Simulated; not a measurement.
## Ir (Fm-3m): ballistic conductance

Aim: how many channels does Ir (Fm-3m) offer at the Fermi level, and how does that depend on direction?

Method: plane-wave DFT, LDA, PAW files; ballistic transport by layer matching (Landauer), zero bias.

## Step 1: Starting point

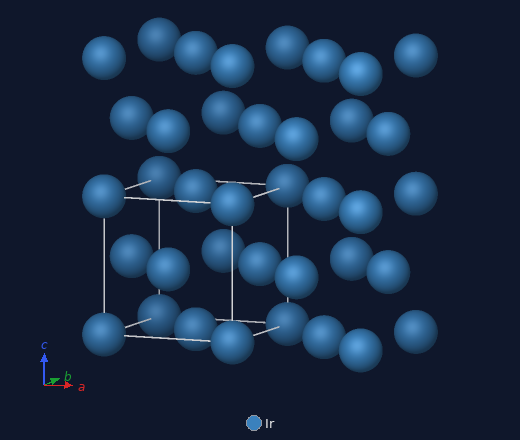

The starting structure, seen slightly off an axis (iridium blue). 2×1×2 cells are drawn. This picture shows the conventional cell, with its axes. Some periodic images of atoms are drawn too.

## Step 2: The bulk crystal

A single point of the primitive cell comes first: the pressure and the density of states show where the cell and the Fermi level stand, and the states by energy give velocity sums over the whole Fermi surface.

Input file input.yaml:

```yaml
crystal:
  lattice:
    - [0.0, 1.9156, 1.9156]
    - [1.9156, 0.0, 1.9156]
    - [1.9156, 1.9156, 0.0]
  atoms:
    - { symbol: Ir, position: [0.0, 0.0, 0.0] }
hamiltonian:
  xc: lda
scf:
  occupations: { method: fermi_dirac, width: 0.1 }
kpoints:
  mp_grid: { grid: [18, 18, 18] }
output:
  states_by_energy: { minimum_broadening: 0.025 }
  dos: { projected: false, e_range: [-8, 6], de: 0.05 }
  forces: true
  stress: true
```

Started as:

```bash
$ dft run input.yaml --threads 2 --pin off --max-ram 4096MiB --backend cpu --events-out ev --progress --plain --runs-dir out
```

Numbers of over 12 decimals in the logs are rounded to 6 here.

What it wrote:

```text
Engine: dft, x86_64-unknown-linux-gnu
Pseudopotentials: kind: paw
Pseudopotential: Ir, paw, valence charge 17, recommended cutoff 420 eV (normal), Ir.paw
Functional definition: SPW92
  exchange = slater_x
  correlation = pw_c
Crystal: 1 atoms, lattice volume = 14.059 Å³
Basis set: ecut = 420 eV, 283 PW (Γ)
Bands: 13, of which v1, the nominal top of the filled ones, is band 9 counted from 1 (8 counted from 0)
Symmetry: 48 space group operations
Space group: Fm-3m (ITA 225), of the structure as read, at distance tolerance 2.4e-5 Å
k-points: 195 of 5832
Non-local potential: Ir, projectors of the file, l = 0: 3, l = 1: 2, l = 2: 2, l = 3: 1
PAW form: soft (Blöchl's): semilocal exchange-correlation on the pseudo side does not see the compensation charge
PAW frozen core: Ir, regenerated for the run's functional, and the local potential with it (the file was generated under x = pbe(κ = 0.804, μ = 0.219515), c = pbe(β = 0.066725))
PAW one-centre angular grid: Ir, 590 points (default); XC on 64 Gauss nodes
Initial density: superposition of atomic densities (neutral atoms: chi_scale 0, normalization atom), corrected by the library's trained network
Initial wavefunctions: pseudopotential atomic-orbital guess
Functional: x = slater, c = lda
SCF iter   1: F=—  HF=-11663.406203 eV  |F-HF|=—  |Δ(HF+E_count)|=         —  Δρ=5.81e-3  dr2=7.84e-4  ethr=1.77e-3  ⟨swp⟩=5.0  Hψ=12950  notcnv=0
preconditioner: auto → none  [metal: Δε(μ)=0.015 eV  Ē_g=14.288 eV  σ=0.100 eV  W_gap=0.04  n_scr=0 (ndim 8)  ℏωp=29.7 eV  f_vac=0.000  D(μ)=0.90/eV (n_scr^D=14)]
SCF iter   2: F=—  HF=-11663.406176 eV  |F-HF|=—  |Δ(HF+E_count)|=   2.62e-5  Δρ=2.95e-3  dr2=1.89e-4  ethr=4.61e-6  ⟨swp⟩=1.8  Hψ=4597  notcnv=0
SCF iter   3: F=—  HF=-11663.406277 eV  |F-HF|=—  |Δ(HF+E_count)|=   1.00e-4  Δρ=4.87e-4  dr2=3.22e-5  ethr=1.11e-6  ⟨swp⟩=2.5  Hψ=3404  notcnv=0
SCF iter   4: F=—  HF=-11663.406265 eV  |F-HF|=—  |Δ(HF+E_count)|=   1.14e-5  Δρ=1.18e-4  dr2=1.10e-6  ethr=1.89e-7  ⟨swp⟩=2.2  Hψ=3462  notcnv=0
iter 5 did not close the SCF: its close was put off for the readings that it lacked (scf_convergence_deferred on its scf_iter line)
SCF iter   5: F=-11663.406265 eV  HF=-11663.406265 eV  |F-HF|=1.95e-8  |Δ(HF+E_count)|=   3.55e-7  Δρ=3.49e-5  dr2=6.13e-8  ethr=6.44e-9  ⟨swp⟩=2.2  Hψ=3219  notcnv=0
SCF iter   6: F=-11663.406265 eV  HF=-11663.406265 eV  |F-HF|=4.00e-11  |Δ(HF+E_count)|=   1.02e-8  Δρ=8.76e-7  dr2=6.40e-11  ethr=3.61e-10  ⟨swp⟩=2.2  Hψ=8125  notcnv=0
SCF 1 converged in 6 iterations: F = -11663.406265 eV  dr2 = 6.40e-11
  greatest PAW one-centre occupation: 1.000 electrons in one spin orbital (limit 2), on the Ir atom at site 0 (counted from 0), in its partial waves of l = 0
NSCF: frozen V_eff on 8 k-points
SCF converged after 6 iterations
Free energy (F): -11663.406265 eV
Harris-Foulkes:  -11663.406265 eV  (|F-HF|=4.00e-11)
Internal energy: -11663.376678 eV  (E = F + TS)
E sigma→0 (E₀):  -11663.391471 eV
Entropy (-TS):   -0.029587 eV (-29.587 meV/atom)
Fermi energy:    25.678224 eV
--- Per-component energies (eV) ---
  E_band       = -85.678657
  E_kinetic    = 623.961802
  E_local      = -1063.984367  (includes V_loc(G=0)·N_el)
  E_nonlocal   = 79.735453
  E_hartree    = 406.554804
  E_xc         = -266.726206
  E_vxc        = -300.281606  (∫ρ·V_xc dr)
  E_paw        = -8953.262431  (= ΣΔE_a)
  E_vpaw       = -238.219872  (= ΣTr[D̂ρ^β])
  E_aug_tail   = 0.000039  (compensation charges beyond the density's cutoff)
  E_ewald      = -2490.067375
  E_core_change = 0.411602  (= ΣΔE_core)
  E_smearing   = -0.029587  (= −TS)
  E_closure    = 0.000000  (closes the sum)
  Σ components = -11663.406265   (vs F -11663.406265, Δ=0.00e0)
--- Forces (eV/Å), atoms counted from 1 ---
  atom   1  Ir     0.00000000    -0.00000000    -0.00000000
  max |Σ_I F_I| component: 1.19e-31 eV/Å
--- Stress (GPa, compression-positive) ---
       -5.949875      -0.000000       0.000000
       -0.000000      -5.949875      -0.000000
        0.000000      -0.000000      -5.949875
  P = ⅓ Tr σ = -5.9499 GPa (-59.499 kbar)
--- Band table (eV; the first three rows and the last of 195) ---
  k-point 0: bands = [... 5 lower, 21.7230, 21.7230, 21.7230, 24.4738, 24.4738, 39.3066, 44.8002, 44.8002]
  k-point 1: bands = [... 5 lower, 21.6478, 21.7835, 21.7835, 24.4334, 24.4334, 39.5494, 44.1571, 45.0331]
  k-point 2: bands = [... 5 lower, 21.4555, 21.9421, 21.9421, 24.3448, 24.3448, 40.2168, 42.8372, 45.7127]
  k-point 194: bands = [... 5 lower, 20.2297, 21.2991, 23.9460, 27.1780, 33.8108, 34.0607, 35.3410, 39.0741]
```

Run time: 71 s. Hardware: 2 threads of Intel Xeon 6975P-C (Granite Rapids), shared host; peak memory 1 GiB.

This step gave:

| Item | Value |
| --- | --- |
| free energy | -11663.4063 eV |
| energy at zero smearing | -11663.3915 eV |
| Fermi energy | 25.68 eV |
| pressure | -5.950 GPa |

The density of states has structure finer than the step of the table below, so its rows give means over 1 eV, whole bins alone (the curve runs from -8 to 6 eV). Peaks (eV: height): -7.0: 1.29, -3.5: 2.27, -2.9: 1.28, -1.7: 1.48, 0.8: 1.59.

Cut short of the highest computed levels, where the bands run out. The density of states by energy, zero at the Fermi level; means over each step:

```tsv
energy (eV)	density of states (states/eV a cell)
-7	1.15
-6	0.935
-5	1.13
-4	1.52
-3	1.16
-2	1.09
-1	0.890
0	0.946
1	1.12
2	0.269
3	0.272
4	0.268
5	0.247
```

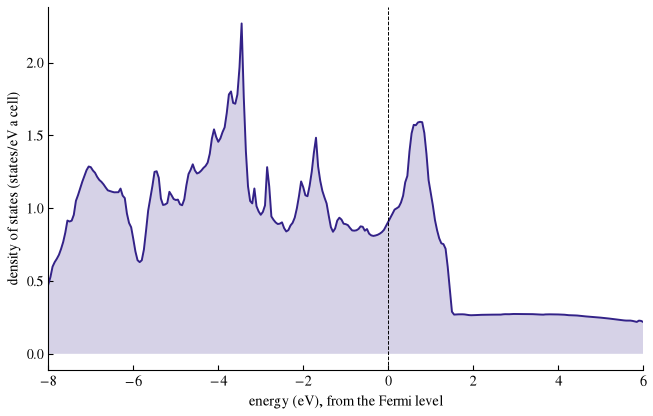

Density of states, plotted against energy.

The pressure of -5.9 GPa shows that this functional would shrink the cell, by an amount that the stiffness sets; the lattice is kept as given.

## Step 3: Current along the normal of (100)

System of this step: Ir. It takes space group Fm-3m (No. 225, cubic). Conventional cell: a = 3.831 Å, b = 3.831 Å, c = 3.831 Å, α = 90.00°, β = 90.00°, γ = 90.00°. Nearest to Ir lie 12 Ir at 2.71 Å. built on the (1 0 0) plane.

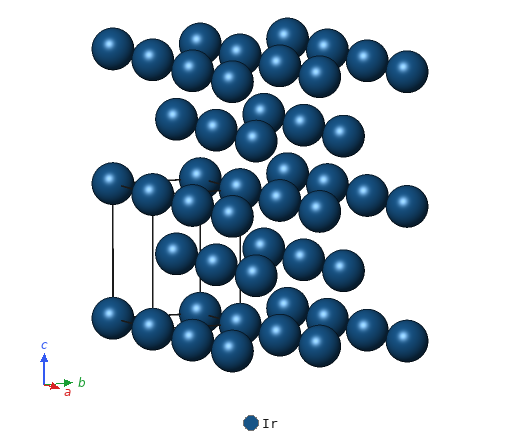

The cell of this step (iridium blue). 3×2×2 cells are drawn. Some periodic images of atoms are drawn too.

Input file input.yaml:

```yaml
crystal:
  lattice:
    - [2.7090675001, 0.0, 0.0]
    - [0.0, 2.7090675001, 0.0]
    - [0.0, 0.0, 3.8312]
  atoms:
    - { symbol: Ir, position: [0.0, 0.0, 0.0] }
    - { symbol: Ir, position: [0.5, 0.5, 0.5] }
hamiltonian:
  xc: lda
scf:
  occupations: { method: fermi_dirac, width: 0.1 }
kpoints:
  mp_grid: { grid: [15, 15, 10] }
output:
  transmission:
    leads: [[0, 0]]
    kmesh: [30, 30]
    e_range: [-0.27, 0.27]
    de: 0.036
```

What it wrote:

```text
[...]
Crystal: 2 atoms, lattice volume = 28.117 Å³
Basis set: ecut = 420 eV, 537 PW (Γ)
Bands: 21, of which v1, the nominal top of the filled ones, is band 17 counted from 1 (16 counted from 0)
Symmetry: 32 space group operations
[...]
k-points: 216 of 2250
[...]
SCF iter   1: F=—  HF=-23326.809834 eV  |F-HF|=—  |Δ(HF+E_count)|=         —  Δρ=5.96e-3  dr2=1.61e-3  ethr=1.77e-3  ⟨swp⟩=4.6  Hψ=17344  notcnv=0
[...]
SCF iter   6: F=-23326.811379 eV  HF=-23326.811379 eV  |F-HF|=7.28e-11  |Δ(HF+E_count)|=  4.44e-10  Δρ=2.26e-6  dr2=3.61e-10  ethr=3.28e-11  ⟨swp⟩=1.0  Hψ=12447  notcnv=0
SCF 1 converged in 6 iterations: F = -23326.811379 eV  dr2 = 3.61e-10
[...]
transmission: 98 of 952 steps passed
transmission: 196 of 952 steps passed
[...]
transmission: 952 of 952 steps passed
SCF converged after 6 iterations
Free energy (F): -23326.811379 eV
[...]
Internal energy: -23326.752969 eV  (E = F + TS)
E sigma→0 (E₀):  -23326.782174 eV
Entropy (-TS):   -0.058411 eV (-29.205 meV/atom)
Fermi energy:    25.658111 eV
[...]
--- Band table (eV; the first three rows and the last of 216) ---
  k-point 0: bands = [... 13 lower, 21.7223, 24.4709, 24.4715, 26.5755, 27.1709, 27.1709, 27.3603, 36.2009]
  k-point 1: bands = [... 13 lower, 21.8069, 24.3355, 24.5161, 26.5152, 26.7244, 26.9186, 26.9186, 37.0359]
  k-point 2: bands = [... 13 lower, 22.0592, 23.9578, 24.6471, 25.3311, 26.2712, 26.2712, 26.3436, 38.6443]
  k-point 215: bands = [... 13 lower, 20.7429, 23.8686, 23.8686, 27.0532, 27.0532, 33.1222, 33.1222, 34.9127]
--- Transmission ---
  basis      : 69 plane waves across, 7 finite elements along
  points     : 136, standing for a mesh of 30 x 30
  filling    : by the input's occupations and mesh, since the crystals that have channels conduct as metals do. If one of these is a semiconductor, that mesh has misplaced its level
  energies   : 16 from -0.270000 to 0.270000 eV about the Fermi level, 0.036000 eV apart; the leads are filled to 0.000000 eV, and channels, transmission and decay are at 0.018000 eV
  crystal 0  : Ir2, at the sites [0, 0], period 3.8312 Å: whole cells are its period
    offset         : up to 0.0000 Å between an atom of the period and one for which it stands
    filled         : 1.5 meV over the level at which it is neutral
    channels       : 1.933333e0 a spin
    conductance    : 2.0652e15 S/m² at 300 K; may be off by some 0.0 % by where its bands' edges are placed, 5.1 % from the k-mesh, 0.0 % from the distance to neutral
    slowest decay  : 0.0058 /Å at (0.4333, 0.3000)
```

It took 56 s on 2 threads; peak memory 0.43 GiB.

Numbers from this step:

```yaml
free_energy: -23326.8114 eV
energy_at_zero_smearing: -23326.7822 eV
fermi_energy: 25.66 eV
cell_area: 7.339 Å²
ballistic_conductance_of_the_lead: 2.07e15 S/m²
estimated_errors_of_the_lead_s_conductance: 0, 5.1, 0 % (band edges, k-mesh, distance from neutral)
lead_conductance_per_cell: 1.956 G₀
```

Per spin. Open channels, zone mean, lead against energy, zero at the Fermi level:

```tsv
energy (eV)	open channels, zone mean, lead
-0.270	1.83
-0.234	1.85
-0.198	1.92
-0.162	1.96
-0.126	1.96
-0.090	1.94
-0.054	1.95
-0.018	1.96
0.018	1.93
0.054	1.96
0.090	2.05
0.126	2.04
0.162	2.03
0.198	2.03
0.234	2.04
0.270	2.04
```

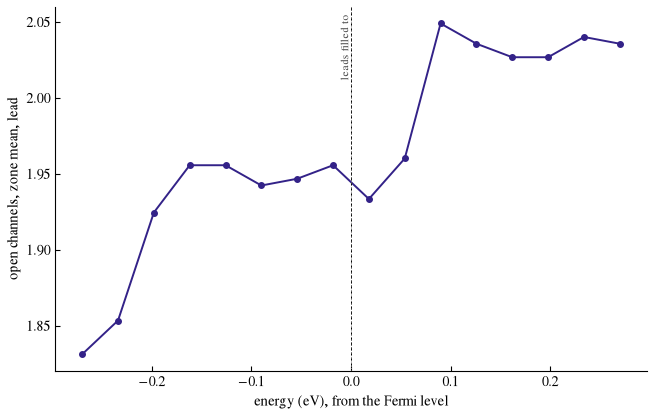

Open channels, zone mean, lead, plotted against energy.

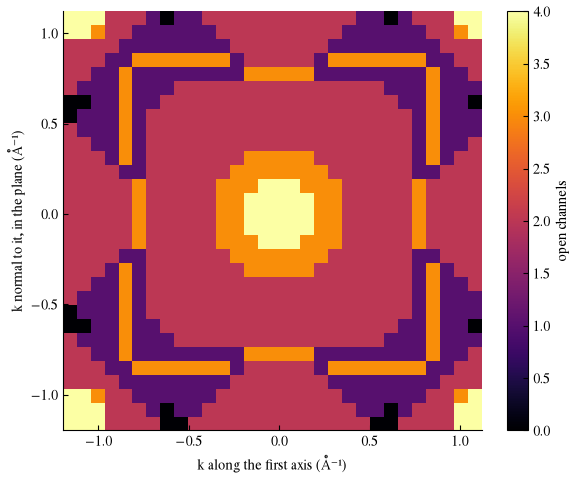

Open channels over k1 and k2. At -0.0180 eV from the Fermi level (the log's summary may quote the solved energy on the other side of it).

K parallel (0, 0); listed up to 1.5 Å⁻¹. Im kz of the slowest decaying states against energy, zero at the Fermi level:

```tsv
energy (eV)	decay 1 (Å⁻¹)	decay 2 (Å⁻¹)
-0.270	0.403	0.695
-0.234	0.410	0.696
-0.198	0.417	0.698
-0.162	0.424	0.700
-0.126	0.430	0.701
-0.090	0.437	0.703
-0.054	0.443	0.704
-0.018	0.450	0.706
0.018	0.456	0.707
0.054	0.462	0.709
0.090	0.468	0.710
0.126	0.474	0.712
0.162	0.479	0.713
0.198	0.485	0.715
0.234	0.491	0.716
0.270	0.496	0.717
```

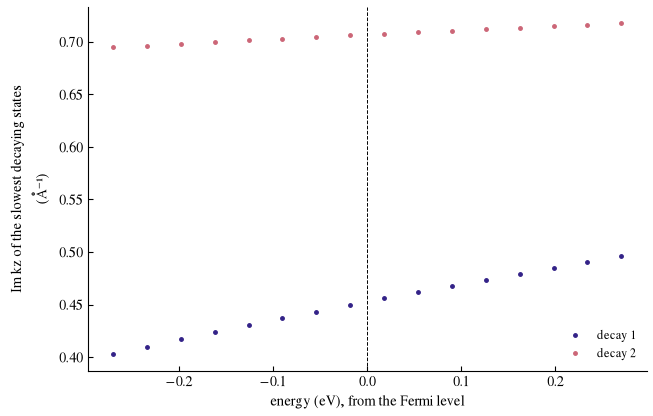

Im kz of the slowest decaying states against energy.

The program's largest error estimate for it is 5.1 %, from the k-mesh.

By hand: G/A = G0 N/A = 7.748×10⁻⁵ S × 1.956 / 7.339×10⁻²⁰ m² = 2.07×10¹⁵ S/m², with N the thermal mean of the channels per spin.

## Step 4: Current along the normal of (110)

The cell is set up so that its first two vectors span the (110) plane. A perfect crystal passes every channel, so the count of right-moving states at the Fermi level is the result.

This run holds the same structure in another cell (b 2.709 → 3.831 Å, c 3.831 → 2.709 Å).

Input file input.yaml:

```yaml
crystal:
  lattice:
    - [2.7090675001, 0.0, 0.0]
    - [0.0, 3.8312, 0.0]
    - [0.0, 0.0, 2.7090675001]
  atoms:
    - { symbol: Ir, position: [0.0, 0.0, 0.0] }
    - { symbol: Ir, position: [0.5, 0.5, 0.5] }
hamiltonian:
  xc: lda
scf:
  occupations: { method: fermi_dirac, width: 0.1 }
kpoints:
  mp_grid: { grid: [15, 10, 15] }
output:
  transmission:
    leads: [[0, 0]]
    kmesh: [30, 22]
    e_range: [-0.27, 0.27]
    de: 0.036
```

What it wrote:

```text
[...]
Crystal: 2 atoms, lattice volume = 28.117 Å³
Basis set: ecut = 420 eV, 537 PW (Γ)
Bands: 21, of which v1, the nominal top of the filled ones, is band 17 counted from 1 (16 counted from 0)
Symmetry: 32 space group operations
[...]
k-points: 216 of 2250
[...]
SCF iter   1: F=—  HF=-23326.809867 eV  |F-HF|=—  |Δ(HF+E_count)|=         —  Δρ=5.96e-3  dr2=1.61e-3  ethr=1.77e-3  ⟨swp⟩=4.6  Hψ=17454  notcnv=0
[...]
SCF iter   6: F=-23326.811379 eV  HF=-23326.811379 eV  |F-HF|=6.55e-11  |Δ(HF+E_count)|=  8.00e-10  Δρ=2.20e-6  dr2=3.39e-10  ethr=2.99e-11  ⟨swp⟩=1.0  Hψ=12229  notcnv=0
SCF 1 converged in 6 iterations: F = -23326.811379 eV  dr2 = 3.39e-10
[...]
transmission: 80 of 768 steps passed
transmission: 156 of 768 steps passed
[...]
transmission: 768 of 768 steps passed
SCF converged after 6 iterations
Free energy (F): -23326.811379 eV
[...]
Internal energy: -23326.752969 eV  (E = F + TS)
E sigma→0 (E₀):  -23326.782174 eV
Entropy (-TS):   -0.058411 eV (-29.205 meV/atom)
Fermi energy:    25.658110 eV
[...]
--- Band table (eV; the first three rows and the last of 216) ---
  k-point 0: bands = [... 13 lower, 21.7223, 24.4709, 24.4715, 26.5755, 27.1709, 27.1709, 27.3603, 36.2009]
  k-point 1: bands = [... 13 lower, 21.7930, 24.3917, 24.4722, 25.8577, 26.3886, 27.1036, 28.7920, 35.4560]
  k-point 2: bands = [... 13 lower, 21.9829, 24.1749, 24.5038, 24.5909, 25.9025, 26.9054, 30.4136, 34.1709]
  k-point 215: bands = [... 13 lower, 20.7429, 23.8686, 23.8686, 27.0532, 27.0532, 33.1222, 33.1222, 34.9127]
--- Transmission ---
  basis      : 89 plane waves across, 4 finite elements along
  points     : 192, standing for a mesh of 30 x 22
[...]
crystal 0  : Ir2, at the sites [0, 0], period 2.7091 Å: whole cells are its period
[...]
filled         : 2.3 meV over the level at which it is neutral
    channels       : 2.784848e0 a spin
[...]
slowest decay  : 0.0610 /Å at (0.4000, 0.5000)
```

Elapsed: 90 s, on 2 threads; peak memory 0.42 GiB.

This step gave:

| Property | Result |
| --- | --- |
| cell area | 10.38 Å² |
| ballistic conductance of the lead | 2.05e15 S/m² |
| estimated errors of the lead's conductance | 0, 3.7, 0.1 % (band edges, k-mesh, distance from neutral) |
| lead conductance per cell | 2.747 G₀ |

Per spin. Table of open channels, zone mean, lead by energy, zero at the Fermi level:

```tsv
energy (eV)	open channels, zone mean, lead
-0.270	2.62
-0.234	2.66
-0.198	2.65
-0.162	2.71
-0.126	2.71
-0.090	2.72
-0.054	2.69
-0.018	2.69
0.018	2.78
0.054	2.82
0.090	2.87
0.126	2.82
0.162	2.84
0.198	2.87
0.234	2.90
0.270	2.88
```

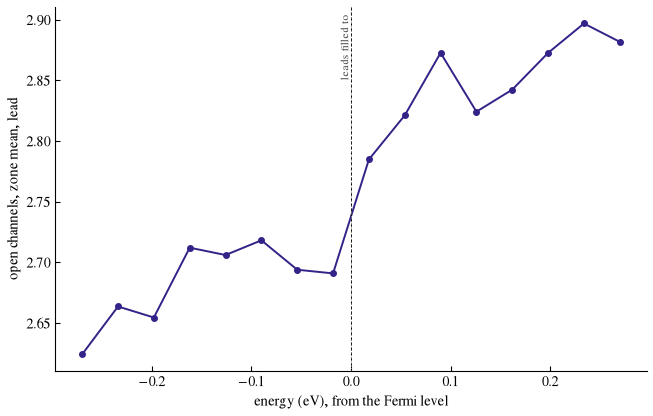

Open channels, zone mean, lead against energy.

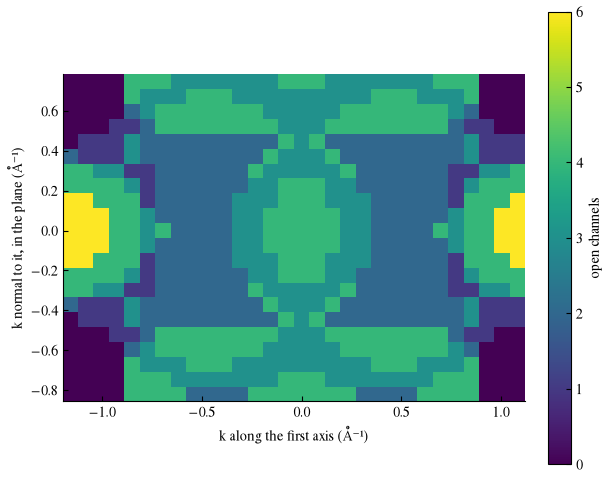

Open channels over k1 and k2. At -0.0180 eV from the Fermi level (the log's summary may quote the solved energy on the other side of it).

K parallel (0, 0); listed up to 1.5 Å⁻¹. Im kz of the slowest decaying states against energy, zero at the Fermi level:

```tsv
energy (eV)	decay 1 (Å⁻¹)	decay 2 (Å⁻¹)	decay 3 (Å⁻¹)	decay 4 (Å⁻¹)
-0.270	0.458	0.482	0.694	1.05
-0.234	0.465	0.482	0.695	1.05
-0.198	0.472	0.482	0.696	1.05
-0.162	0.479	0.482	0.698	1.05
-0.126	0.482	0.485	0.699	1.06
-0.090	0.482	0.491	0.700	1.06
-0.054	0.482	0.497	0.701	1.06
-0.018	0.482	0.503	0.702	1.06
0.018	0.482	0.509	0.704	1.07
0.054	0.482	0.514	0.705	1.07
0.090	0.482	0.520	0.706	1.07
0.126	0.482	0.525	0.707	1.07
0.162	0.482	0.530	0.708	1.08
0.198	0.482	0.535	0.709	1.08
0.234	0.482	0.540	0.710	1.08
0.270	0.482	0.545	0.711	1.08
```

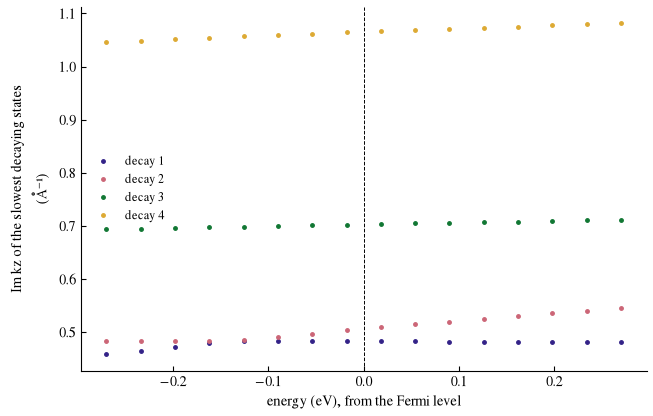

Im kz of the slowest decaying states, plotted against energy.

The ballistic conductance of the lead is 2.1e15 S/m², 0.71 % under the 2.1e15 S/m² of the last finished run, within the error estimates, leads' steps apart, of 5.1 and 3.7 %.

(Part 1 of 3 ends here.)

[Logs are printed without paths, hosts, clocks, repeated set-up lines and the standing remarks that a program may print on its own settings, such as how far it seeks lower states.]

[Hosts, paths, dates, database ids (printed as entryN), source tags and the programs' standing remarks are cut or masked in the printed files.]
